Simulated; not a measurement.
# Mn2Ga2S5: the cost of one run

Method: DFT PBE+U (U_eff = 3.9 eV on Mn 3d), scalar-relativistic, plane waves, PAW.

These runs use a low cutoff (300 eV) and a coarse mesh on purpose, to show what cheap settings give: their numbers aren't properties of the material.

The runs add the D3(BJ) dispersion term to the functional named.

## Step 1: The system as given

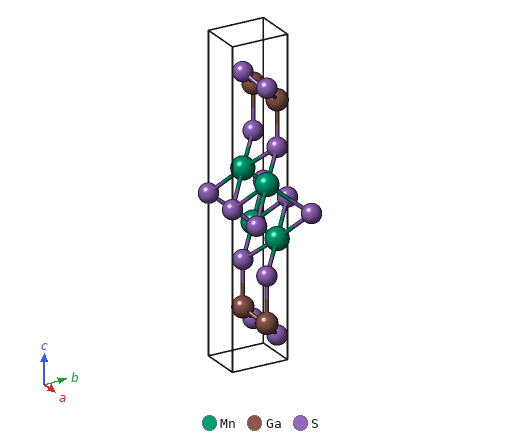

Start, viewed slightly off an axis; manganese teal, gallium brown, sulfur purple. 2×1×1 cells are drawn. Atoms on the faces are drawn again on the opposite ones.

Structure file:

```
CELL_PARAMETERS angstrom
3.72795 0.00000 0.00000
-1.86398 3.22850 0.00000
0.00000 0.00000 15.33346
ATOMIC_POSITIONS crystal
Mn 0.33333 0.66667 0.40190
Mn 0.66667 0.33333 0.59810
Ga 0.33333 0.66667 0.82860
Ga 0.66667 0.33333 0.17140
S 0.00000 0.00000 0.50000
S 0.33333 0.66667 0.68311
S 0.66667 0.33333 0.31689
S 0.33333 0.66667 0.10589
S 0.66667 0.33333 0.89411
```

The moments start at Mn 5.00 μB.

## Step 2: First run, at the start cell

Contents of input.yaml:

```yaml
crystal:
  lattice:
    - [3.7279544901, 0.0, 0.0]
    - [-1.8639772451, 3.2285032926, 0.0]
    - [0.0, 0.0, 15.333456]
  atoms:
    - { symbol: Mn, position: [0.33333333, 0.66666667, 0.401899], spin: 5.0 }
    - { symbol: Mn, position: [0.66666667, 0.33333333, 0.598101], spin: 5.0 }
    - { symbol: Ga, position: [0.33333333, 0.66666667, 0.828604] }
    - { symbol: Ga, position: [0.66666667, 0.33333333, 0.171396] }
    - { symbol: S, position: [0.0, 0.0, 0.5] }
    - { symbol: S, position: [0.33333333, 0.66666667, 0.68311] }
    - { symbol: S, position: [0.66666667, 0.33333333, 0.31689] }
    - { symbol: S, position: [0.33333333, 0.66666667, 0.105892] }
    - { symbol: S, position: [0.66666667, 0.33333333, 0.894108] }
basis:
  ecutwfc: 300
  ecutrho_ratio: 4
kpoints:
  mp_grid: { grid: [4, 4, 1] }
hamiltonian:
  xc: pbe
  hubbard: { sites: [{ species: Mn, l: d, u_eff: 3.9 }] }
  dispersion: d3bj
scf:
  occupations: { method: gaussian, width: 0.05 }
output:
  forces: true
  stress: true
  eigenvalues: true
  populations: true
  hubbard: { sites: [{ species: Mn, l: d }] }
magnetization:
  spin_polarized: true
```

Started as:

```console
> dft run input.yaml --threads 4 --pin off --max-ram 10240MiB --backend cpu --events-out ev --progress --plain --runs-dir out
```

What time and memory should one allow on 4 threads of Intel Xeon Platinum 8488C (Sapphire Rapids), shared host?

About 2.8 s, with a peak of 0.57 GiB.
